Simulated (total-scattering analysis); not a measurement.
# Cooling 55GeO₂–17CaO–28Al₂O₃ (mol %): from the melt to an amorphous solid

Shown are three simulated samples of 55GeO₂–17CaO–28Al₂O₃ (mol %) that differ in temperature. The method: classical molecular dynamics, Morse and Coulomb pair potential with partial charges (Pedone, Malavasi, Menziani, Cormack and Segre, J. Phys. Chem. B 110, 11780 (2006)). Each curve is an average over some 8 ps. The melt was made from a random start and cooled at 100 K/ps.

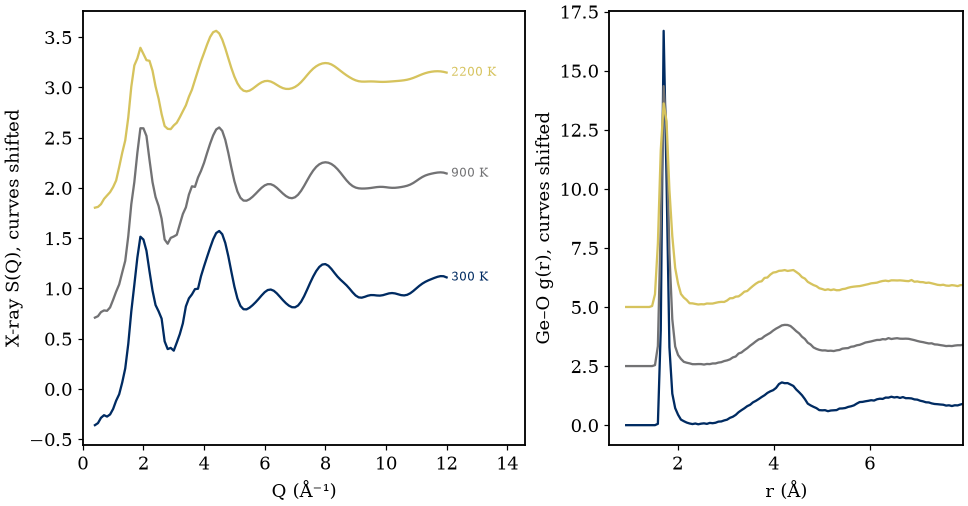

| temperature (K) | density (g/cm³) | highest peak of S(Q) (Å⁻¹) | S there | Ge–O distance (Å) | O around Ge up to 2.5 Å |
| --- | --- | --- | --- | --- | --- |
| 300 | 3.68 | 4.49 | 1.57 | 1.72 | 4.3 |
| 900 | 3.63 | 1.95 | 1.54 | 1.73 | 4.3 |
| 2200 | 3.44 | 4.38 | 1.46 | 1.72 | 4.2 |

The highest peak of S(Q) hardly changes in height between 2200 and 300 K (1.46 and 1.57). The hottest sample is 6.6 % less dense than the coldest. At 300 K the atoms hardly diffuse any more, yet the curve still looks like a liquid's: broad waves and no sharp lines. That is what marks an amorphous solid. So fast a quench leaves no time for crystals; at ordinary rates they may well form. S(Q) may fall below zero in this (Faber–Ziman) form, because a smooth part from the difference between the atoms, ⟨f²⟩ − ⟨f⟩², is taken off first.

Cost of the run (LAMMPS, dynamics of 43113 steps in all, Ca49Al166Ge162O622, 999 atoms): 4.3 min of wall time on 1 thread of Arm Neoverse V1, shared host.
